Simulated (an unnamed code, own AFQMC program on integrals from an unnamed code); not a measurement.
# Si₂ (singlet): AFQMC on the coupled-cluster ladder at distance Si1–Si2 = 1.837 Å, 6-31G

Aim: compute Si₂ (singlet) with auxiliary-field quantum Monte Carlo on the same integrals as coupled cluster, and set the energies side by side.

The runs use the unnamed code, Gaussian basis, and an in-house AFQMC program on its integrals; all values are calculated; 6-31G, frozen cores.

To be run: Full CI; PBE (unrestricted); CCSD(T) on RHF; r2SCAN (unrestricted); Full CI; PBE0 (unrestricted); CCSDT(Q) on RHF; B3LYP (unrestricted); wB97M-V (unrestricted); CCSDTQ on RHF; B2PLYP (unrestricted); Phaseless AFQMC, CISD trial on RHF; Free-projection AFQMC, first-order trial on RHF; UHF; CCSD(T) on UHF; Full CI; Full CI (triplet); CCSDT(Q) on UHF; CCSDTQ on UHF; Phaseless AFQMC, CISD trial on UHF; Free-projection AFQMC, first-order trial on UHF.

13 further runs of the same task are left out: 3 for a known fault of the program, 10 that didn't finish.

## (1) The system

The geometry derives from a PBE0/def2-TZVP stationary point (not a proven minimum). One bond is set to the value named and the two fragments are kept rigid.

2 atoms, charge 0, spin multiplicity 1.

Atoms are counted from 1 here; the program's logs count them from 0.

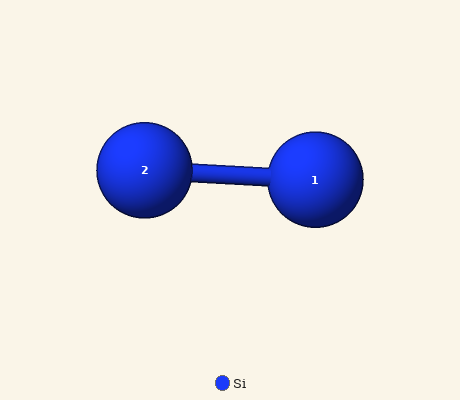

The geometry (silicon blue); atoms are numbered from 1 in the order of the file.

## (2) Full CI

Contents of in.yaml:

```yaml
crystal:
  periodic: [false, false, false]
  atoms:
    - {symbol: Si, position_ang: [0.000000, 0.000000, 0.000000]}
    - {symbol: Si, position_ang: [0.000000, 0.000000, 1.837000]}
basis:
  gaussian: {orbitals: 6-31G}
correlation: {method: fci, electrons: outside_noble_gas}
```

Started as:

```console
dft run in.yaml --threads 1 --pin off --events-out ev --progress --plain --max-ram 24576MiB --backend cuda --devices 0, --max-vram 18GiB
```

Standard output:

```text
Functional definition: HF
  name "HF"
  cite "Fock, Z. Phys. 61, 126 (1930) doi:10.1007/BF01340294"
  parent pbe
  exchange = exact_x
  correlation = 0
496 factors; integrals over basis functions are off by at most 4.0e-8 eV
mean field evaluation 1: about -15716.2795 eV, gradient 3.7e0 eV
mean field evaluation 2: about -15716.2846 eV, gradient 3.7e0 eV
mean field evaluation 4: about -15716.3680 eV, gradient 1.8e-1 eV
mean field evaluation 8: about -15716.3683 eV, gradient 3.2e-5 eV
mean field evaluation 16: about -15715.5674 eV, gradient 4.7e-4 eV
mean field evaluation 32: about -15716.3682 eV, gradient 5.0e-2 eV
mean field -15716.36828370 eV, -577.5658814889 hartree, gradient 1.0e-6 eV, S^2 0.000000; 7 other end points of the search recorded, 0 dependent functions left out; unrestricted orbitals would lower it
determinant -15716.36828370 eV, -577.5658814889 hartree, with singles and doubles -15720.24612665 eV, -577.7083895889 hartree
determinant -15715.56735958 eV, -577.5364480706 hartree, with singles and doubles -15718.06123198 eV, -577.6280961906 hartree
unrestricted determinant -15717.41676147 eV, -577.6044123364 hartree, S^2 1.6243
10 core orbitals not correlated: weight in the atoms' cores, before any rotation towards them, 1.000 or more for the frozen orbitals, at most 0.000 for the correlated occupied ones
reference -15716.36828370 eV, -577.5658814889 hartree; 4, 4 occupied and 12, 12 virtual orbitals, 496 factors
state -15720.49997526 eV, -577.7177183531 hartree
Total energy: -15720.49997526 eV, -577.7177183531 hartree
```

Run time: 7.5 s. Hardware: 1 × NVIDIA H100 80GB HBM3 with 1 thread of AMD EPYC 7R13 (Zen 3), shared host; peak host memory 0.79 GiB.

From the report: 414,864 determinants, symmetry Ag.

## (3) PBE (unrestricted)

Changes to in.yaml since step 2:

```diff
@@ -7,2 +7,4 @@
   gaussian: {orbitals: 6-31G}
-correlation: {method: fci, electrons: outside_noble_gas}
+magnetization: {spin_polarized: true, initial_magnetization: 0}
+hamiltonian: {xc: {name: PBE}}
+output: {orbitals: {seedname: orbitals}}
```

Started as:

```console
dft run in.yaml --threads 1 --pin off --events-out ev --progress --plain --max-ram 8192MiB --backend cpu
```

Standard output:

```text
Functional definition: PBE
  name "PBE"
  cite "Perdew, Burke & Ernzerhof, Phys. Rev. Lett. 77, 3865 (1996) doi:10.1103/PhysRevLett.77.3865"
  parent pbe
  parameter kappa = 0.804
  parameter beta = 0.06672455060314922
  exchange = pbe_x(kappa = kappa, mu = beta*pi^2/3)
  correlation = pbe_c(beta = beta)
280 factors; integrals over basis functions are off by at most 8.8e-5 eV
mean field evaluation 1: about -15739.4199 eV, gradient 6.9e0 eV
mean field evaluation 2: about -15737.3106 eV, gradient 6.8e0 eV
mean field evaluation 4: about -15739.9895 eV, gradient 1.3e0 eV
mean field evaluation 8: about -15740.0119 eV, gradient 2.7e-2 eV
mean field evaluation 16: about -15740.0630 eV, gradient 3.6e-1 eV
mean field evaluation 32: about -15740.0097 eV, gradient 1.1e-1 eV
mean field evaluation 64: about -15739.5477 eV, gradient 2.4e0 eV
mean field -15740.14424330 eV, -578.4396318884 hartree, gradient 9.5e-6 eV, S^2 0.646589; 13 other end points of the search recorded, 0 dependent functions left out
reference -15740.14426745 eV, -578.4396327757 hartree; 14, 14 occupied and 12, 12 virtual orbitals, 280 factors
Total energy: -15740.14426745 eV, -578.4396327757 hartree
```

It took 1.6 s on 1 thread of AMD EPYC 7R13 (Zen 3), shared host; peak memory 0.72 GiB.

From the report: ⟨S²⟩ of the determinant 0.647 (pure singlet: 0.00). The determinant is far from a pure spin state, so its energy mixes those of several spin states (harmless only where they are near-degenerate, as at dissociation).

## (4) CCSD(T) on RHF

Contents of in.yaml:

```yaml
crystal:
  periodic: [false, false, false]
  atoms:
    - {symbol: Si, position_ang: [0.000000, 0.000000, 0.000000]}
    - {symbol: Si, position_ang: [0.000000, 0.000000, 1.837000]}
basis:
  gaussian: {orbitals: 6-31G}
magnetization: {spin_polarized: false}
correlation: {method: ccsd_t, electrons: outside_noble_gas, hamiltonian_folder: ham}
```

Started as:

```console
dft run in.yaml --threads 1 --pin off --events-out ev --progress --plain --max-ram 24576MiB --backend cuda --devices 0, --max-vram 18GiB
```

Standard output (excerpt; [...] marks lines left out):

```text
Functional definition: HF
  name "HF"
  cite "Fock, Z. Phys. 61, 126 (1930) doi:10.1007/BF01340294"
  parent pbe
[...]
280 factors; integrals over basis functions are off by at most 8.8e-5 eV
[...]
mean field -15716.36819518 eV, -577.5658782359 hartree, gradient 4.0e-7 eV, S^2 0.000000; 7 other end points of the search recorded, 0 dependent functions left out; unrestricted orbitals would lower it
[...]
determinant -15716.36819518 eV, -577.5658782359 hartree, with singles and doubles -15720.24606434 eV, -577.7083872990 hartree
determinant -15715.56733046 eV, -577.5364470001 hartree, with singles and doubles -15718.06120523 eV, -577.6280952076 hartree
10 core orbitals not correlated: weight in the atoms' cores, before any rotation towards them, 1.000 or more for the frozen orbitals, at most 0.000 for the correlated occupied ones
reference -15716.36819518 eV, -577.5658782359 hartree; 4, 4 occupied and 12, 12 virtual orbitals, 280 factors
second order -3.55326042 eV of doubles, -0.00000000 eV of singles
cycle   1  -3.87886590 eV  change   -1.0e-3 eV  update   3.3e-4
[...]
cycle   8  -3.87941350 eV  change    1.4e-6 eV  update   6.8e-7
perturbative correction -0.18898426 eV, -0.0069450434 hartree
Total energy: -15720.43659293 eV, -577.7153890957 hartree
```

It took 2.9 s on 1 × NVIDIA H100 80GB HBM3 with 1 thread of AMD EPYC 7R13 (Zen 3), shared host; peak host memory 0.79 GiB.

From the report: correlation -4.0684 eV; T1 0.029; largest double amplitude 0.21.

This run also writes the integrals to the folder ham.

## (5) r2SCAN (unrestricted)

Contents of in.yaml:

```yaml
crystal:
  periodic: [false, false, false]
  atoms:
    - {symbol: Si, position_ang: [0.000000, 0.000000, 0.000000]}
    - {symbol: Si, position_ang: [0.000000, 0.000000, 1.837000]}
basis:
  gaussian: {orbitals: 6-31G}
magnetization: {spin_polarized: true, initial_magnetization: 0}
hamiltonian: {xc: {name: r2SCAN}}
```

Started as:

```console
dft run in.yaml --threads 1 --pin off --events-out ev --progress --plain --max-ram 8192MiB --backend cpu
```

Standard output (excerpt; [...] marks lines left out):

```text
Functional definition: r2SCAN
  name "r2SCAN"
  cite "Furness, Kaplan, Ning, Perdew & Sun, J. Phys. Chem. Lett. 11, 8208 (2020) doi:10.1021/acs.jpclett.0c02405"
  cite "Furness, Kaplan, Ning, Perdew & Sun, J. Phys. Chem. Lett. 11, 9248 (2020) doi:10.1021/acs.jpclett.0c03077"
  parent r2scan
[...]
280 factors; integrals over basis functions are off by at most 8.8e-5 eV
[...]
mean field -15746.48127726 eV, -578.6725135910 hartree, gradient 2.0e-5 eV, S^2 0.777736; 14 other end points of the search recorded, 0 dependent functions left out
reference -15746.48128669 eV, -578.6725139374 hartree; 14, 14 occupied and 12, 12 virtual orbitals, 280 factors
Total energy: -15746.48128669 eV, -578.6725139374 hartree
```

It took 4.6 s on 1 thread of AMD EPYC 7R13 (Zen 3), shared host; peak memory 0.72 GiB.

From the report: ⟨S²⟩ of the determinant 0.778 (pure singlet: 0.00). The determinant is far from a pure spin state, so its energy mixes those of several spin states (harmless only where they are near-degenerate, as at dissociation).

## (6) Full CI

Contents of in.yaml:

```yaml
hamiltonian:
  integrals:
    folder: ../ham
correlation: {method: fci}
```

Started as:

```console
dft run in.yaml --threads 1 --pin off --events-out ev --progress --plain --max-ram 24576MiB --backend cuda --devices 0, --max-vram 18GiB
```

Standard output:

```text
Functional definition: HF
  name "HF"
  cite "Fock, Z. Phys. 61, 126 (1930) doi:10.1007/BF01340294"
  parent pbe
  exchange = exact_x
  correlation = 0
reference -15716.36819518 eV, -577.5658782359 hartree; 4, 4 occupied and 12, 12 virtual orbitals, 280 factors
state -15720.49991602 eV, -577.7177161762 hartree
Total energy: -15720.49991602 eV, -577.7177161762 hartree
```

It took 5 s on 1 × NVIDIA H100 80GB HBM3 with 1 thread of AMD EPYC 7R13 (Zen 3), shared host; peak host memory 0.72 GiB.

From the report: 414,864 determinants.

## (7) PBE0 (unrestricted)

Contents of in.yaml:

```yaml
crystal:
  periodic: [false, false, false]
  atoms:
    - {symbol: Si, position_ang: [0.000000, 0.000000, 0.000000]}
    - {symbol: Si, position_ang: [0.000000, 0.000000, 1.837000]}
basis:
  gaussian: {orbitals: 6-31G}
magnetization: {spin_polarized: true, initial_magnetization: 0}
hamiltonian: {xc: {name: PBE0}}
output: {orbitals: {seedname: orbitals}}
```

Started as:

```console
dft run in.yaml --threads 1 --pin off --events-out ev --progress --plain --max-ram 8192MiB --backend cpu
```

Standard output (excerpt; [...] marks lines left out):

```text
Functional definition: PBE0
  name "PBE0"
  cite "Adamo & Barone, J. Chem. Phys. 110, 6158 (1999) doi:10.1063/1.478522"
  cite "Perdew, Burke & Ernzerhof, Phys. Rev. Lett. 77, 3865 (1996) doi:10.1103/PhysRevLett.77.3865"
  parent pbe
[...]
280 factors; integrals over basis functions are off by at most 8.8e-5 eV
[...]
mean field -15741.29937595 eV, -578.4820822302 hartree, gradient 1.9e-5 eV, S^2 0.805034; 11 other end points of the search recorded, 0 dependent functions left out
reference -15741.29939409 eV, -578.4820828968 hartree; 14, 14 occupied and 12, 12 virtual orbitals, 280 factors
Total energy: -15741.29939409 eV, -578.4820828968 hartree
```

Run time: 2.3 s. Hardware: 1 thread of AMD EPYC 7R13 (Zen 3), shared host; peak memory 0.72 GiB.

From the report: ⟨S²⟩ of the determinant 0.805 (pure singlet: 0.00). The determinant is far from a pure spin state, so its energy mixes those of several spin states (harmless only where they are near-degenerate, as at dissociation).

## (8) CCSDT(Q) on RHF

Contents of in.yaml:

```yaml
crystal:
  periodic: [false, false, false]
  atoms:
    - {symbol: Si, position_ang: [0.000000, 0.000000, 0.000000]}
    - {symbol: Si, position_ang: [0.000000, 0.000000, 1.837000]}
basis:
  gaussian: {orbitals: 6-31G}
magnetization: {spin_polarized: false}
correlation: {method: ccsdt_q, electrons: outside_noble_gas}
```

Started as:

```console
dft run in.yaml --threads 1 --pin off --events-out ev --progress --plain --max-ram 24576MiB --backend cuda --devices 0, --max-vram 18GiB
```

Standard output (excerpt; [...] marks lines left out):

```text
Functional definition: HF
  name "HF"
  cite "Fock, Z. Phys. 61, 126 (1930) doi:10.1007/BF01340294"
  parent pbe
[...]
496 factors; integrals over basis functions are off by at most 4.0e-8 eV
[...]
mean field -15716.36828370 eV, -577.5658814889 hartree, gradient 1.0e-6 eV, S^2 0.000000; 7 other end points of the search recorded, 0 dependent functions left out; unrestricted orbitals would lower it
[...]
determinant -15716.36828370 eV, -577.5658814889 hartree, with singles and doubles -15720.24612665 eV, -577.7083895889 hartree
determinant -15715.56735958 eV, -577.5364480706 hartree, with singles and doubles -15718.06123198 eV, -577.6280961906 hartree
unrestricted determinant -15717.41676147 eV, -577.6044123364 hartree, S^2 1.6243
10 core orbitals not correlated: weight in the atoms' cores, before any rotation towards them, 1.000 or more for the frozen orbitals, at most 0.000 for the correlated occupied ones
reference -15716.36828370 eV, -577.5658814889 hartree; 4, 4 occupied and 12, 12 virtual orbitals, 496 factors
second order -3.55327708 eV of doubles, -0.00000000 eV of singles
cycle   1  -3.42804948 eV  change    1.3e-1 eV  update   1.3e-1
[...]
cycle  15  -4.08252899 eV  change   -6.1e-7 eV  update   3.6e-7
perturbative correction -0.05266803 eV, -0.0019355144 hartree
Total energy: -15720.50348072 eV, -577.7178471763 hartree
```

Run time: 2.6 s. Hardware: 1 × NVIDIA H100 80GB HBM3 with 1 thread of AMD EPYC 7R13 (Zen 3), shared host; peak host memory 0.8 GiB.

From the report: correlation -4.1352 eV; T1 0.029; largest double amplitude 0.24.

## (9) B3LYP (unrestricted)

Changes to in.yaml since step 8:

```diff
@@ -7,3 +7,3 @@
   gaussian: {orbitals: 6-31G}
-magnetization: {spin_polarized: false}
-correlation: {method: ccsdt_q, electrons: outside_noble_gas}
+magnetization: {spin_polarized: true, initial_magnetization: 0}
+hamiltonian: {xc: {name: B3LYP}}
```

Started as:

```console
dft run in.yaml --threads 1 --pin off --events-out ev --progress --plain --max-ram 8192MiB --backend cpu
```

Standard output (excerpt; [...] marks lines left out):

```text
Functional definition: B3LYP
  name "B3LYP"
  cite "Stephens, Devlin, Chabalowski & Frisch, J. Phys. Chem. 98, 11623 (1994) doi:10.1021/j100096a001"
  cite "Becke, Phys. Rev. A 38, 3098 (1988) doi:10.1103/PhysRevA.38.3098"
  cite "Lee, Yang & Parr, Phys. Rev. B 37, 785 (1988) doi:10.1103/PhysRevB.37.785"
  cite "Vosko, Wilk & Nusair, Can. J. Phys. 58, 1200 (1980) doi:10.1139/p80-159"
[...]
280 factors; integrals over basis functions are off by at most 8.8e-5 eV
[...]
mean field -15748.91615201 eV, -578.7619935876 hartree, gradient 1.5e-5 eV, S^2 0.767893; 15 other end points of the search recorded, 0 dependent functions left out
reference -15748.91631547 eV, -578.7619995947 hartree; 14, 14 occupied and 12, 12 virtual orbitals, 280 factors
Total energy: -15748.91631547 eV, -578.7619995947 hartree
```

It took 2.3 s on 1 thread of AMD EPYC 7R13 (Zen 3), shared host; peak memory 0.72 GiB.

From the report: ⟨S²⟩ of the determinant 0.768 (pure singlet: 0.00). The determinant is far from a pure spin state, so its energy mixes those of several spin states (harmless only where they are near-degenerate, as at dissociation).

## (10) wB97M-V (unrestricted)

Changes to in.yaml since step 9:

```diff
@@ -8,2 +8,3 @@
 magnetization: {spin_polarized: true, initial_magnetization: 0}
-hamiltonian: {xc: {name: B3LYP}}
+hamiltonian: {xc: {name: wB97M-V}}
+output: {orbitals: {seedname: orbitals}}
```

Launched as before.

Standard output (excerpt; [...] marks lines left out):

```text
Functional definition: wB97M-V
  name "wB97M-V"
  cite "Mardirossian & Head-Gordon, J. Chem. Phys. 144, 214110 (2016) doi:10.1063/1.4952647"
  cite "Becke, J. Chem. Phys. 107, 8554 (1997) doi:10.1063/1.475007"
  cite "Vydrov & Van Voorhis, J. Chem. Phys. 133, 244103 (2010) doi:10.1063/1.3521275"
  # Of w^i u^j: cxij and so on, Table III.
[...]
  gx(w, u) = 1 - cx + cx01*u + cx10*w
  gss(w, u) = css00 + css04*u^4 + css10*w + css20*w^2 + css43*w^4*u^3
  gos(w, u) = cos00 + cos10*w + (cos20 + cos21*u)*w^2 + (cos60 + cos61*u)*w^6
[...]
      + integral(e_c_pw_mod_opposite_spin*gos(b97_w_opposite, b97_u_opposite)) + vv10(b, c)
280 factors; integrals over basis functions are off by at most 8.8e-5 eV
128 factors; integrals over basis functions are off by at most 6.2e-6 eV
[...]
mean field -15746.72858408 eV, -578.6816019488 hartree, gradient 1.2e-5 eV, S^2 0.761659; 8 other end points of the search recorded, 0 dependent functions left out
reference -15746.72861243 eV, -578.6816029909 hartree; 14, 14 occupied and 12, 12 virtual orbitals, 280 factors
Total energy: -15746.72861243 eV, -578.6816029909 hartree
```

It took 6 s on 1 thread of AMD EPYC 7R13 (Zen 3), shared host; peak memory 0.72 GiB.

From the report: ⟨S²⟩ of the determinant 0.762 (pure singlet: 0.00). The determinant is far from a pure spin state, so its energy mixes those of several spin states (harmless only where they are near-degenerate, as at dissociation).

## (11) CCSDTQ on RHF

Contents of in.yaml:

```yaml
crystal:
  periodic: [false, false, false]
  atoms:
    - {symbol: Si, position_ang: [0.000000, 0.000000, 0.000000]}
    - {symbol: Si, position_ang: [0.000000, 0.000000, 1.837000]}
basis:
  gaussian: {orbitals: 6-31G}
magnetization: {spin_polarized: false}
correlation: {method: ccsdtq, electrons: outside_noble_gas}
```

Started as:

```console
dft run in.yaml --threads 1 --pin off --events-out ev --progress --plain --max-ram 24576MiB --backend cuda --devices 0, --max-vram 18GiB
```

Standard output (excerpt; [...] marks lines left out):

```text
Functional definition: HF
  name "HF"
  cite "Fock, Z. Phys. 61, 126 (1930) doi:10.1007/BF01340294"
  parent pbe
[...]
496 factors; integrals over basis functions are off by at most 4.0e-8 eV
[...]
mean field -15716.36828370 eV, -577.5658814889 hartree, gradient 1.0e-6 eV, S^2 0.000000; 7 other end points of the search recorded, 0 dependent functions left out; unrestricted orbitals would lower it
[...]
determinant -15716.36828370 eV, -577.5658814889 hartree, with singles and doubles -15720.24612665 eV, -577.7083895889 hartree
determinant -15715.56735958 eV, -577.5364480706 hartree, with singles and doubles -15718.06123198 eV, -577.6280961906 hartree
unrestricted determinant -15717.41676147 eV, -577.6044123364 hartree, S^2 1.6243
10 core orbitals not correlated: weight in the atoms' cores, before any rotation towards them, 1.000 or more for the frozen orbitals, at most 0.000 for the correlated occupied ones
reference -15716.36828370 eV, -577.5658814889 hartree; 4, 4 occupied and 12, 12 virtual orbitals, 496 factors
second order -3.55327708 eV of doubles, -0.00000000 eV of singles
cycle   1  -3.42804979 eV  change    1.3e-1 eV  update   1.3e-1
[...]
cycle  17  -4.12483324 eV  change    6.5e-7 eV  update   2.6e-7
Total energy: -15720.49311694 eV, -577.7174663146 hartree
```

Wall time 6.5 s (1 × NVIDIA H100 80GB HBM3 with 1 thread of AMD EPYC 7R13 (Zen 3), shared host); peak host memory 0.81 GiB.

From the report: correlation -4.1248 eV; T1 0.029; largest double amplitude 0.24.

## (12) B2PLYP (unrestricted)

Contents of in.yaml:

```yaml
crystal:
  periodic: [false, false, false]
  atoms:
    - {symbol: Si, position_ang: [0.000000, 0.000000, 0.000000]}
    - {symbol: Si, position_ang: [0.000000, 0.000000, 1.837000]}
basis:
  gaussian: {orbitals: 6-31G}
magnetization: {spin_polarized: true, initial_magnetization: 0}
hamiltonian: {xc: {name: B2PLYP}}
correlation: {electrons: outside_noble_gas}
```

Started as:

```console
dft run in.yaml --threads 1 --pin off --events-out ev --progress --plain --max-ram 8192MiB --backend cpu
```

Standard output (excerpt; [...] marks lines left out):

```text
Functional definition: B2PLYP
  name "B2PLYP"
  cite "Grimme, J. Chem. Phys. 124, 034108 (2006) doi:10.1063/1.2148954"
  cite "Becke, Phys. Rev. A 38, 3098 (1988) doi:10.1103/PhysRevA.38.3098"
  cite "Lee, Yang & Parr, Phys. Rev. B 37, 785 (1988) doi:10.1103/PhysRevB.37.785"
[...]
280 factors; integrals over basis functions are off by at most 8.8e-5 eV
[...]
mean field -15739.54800462 eV, -578.4177205210 hartree, gradient 1.0e-6 eV, S^2 0.956309; 14 other end points of the search recorded, 0 dependent functions left out
10 core orbitals not correlated: weight in the atoms' cores, before any rotation towards them, 1.000 or more for the frozen orbitals, at most 0.000 for the correlated occupied ones
reference -15739.54810775 eV, -578.4177243108 hartree; 4, 4 occupied and 12, 12 virtual orbitals, 280 factors
second order -3.15462185 eV of doubles, -0.00000000 eV of singles
Total energy: -15740.39985565 eV, -578.4490254689 hartree
```

Run time: 2.5 s. Hardware: 1 thread of AMD EPYC 7R13 (Zen 3), shared host; peak memory 0.72 GiB.

From the report: ⟨S²⟩ of the determinant 0.956 (pure singlet: 0.00). The determinant is far from a pure spin state, so its energy mixes those of several spin states (harmless only where they are near-degenerate, as at dissociation).

(Part 1 of 2 ends here.)
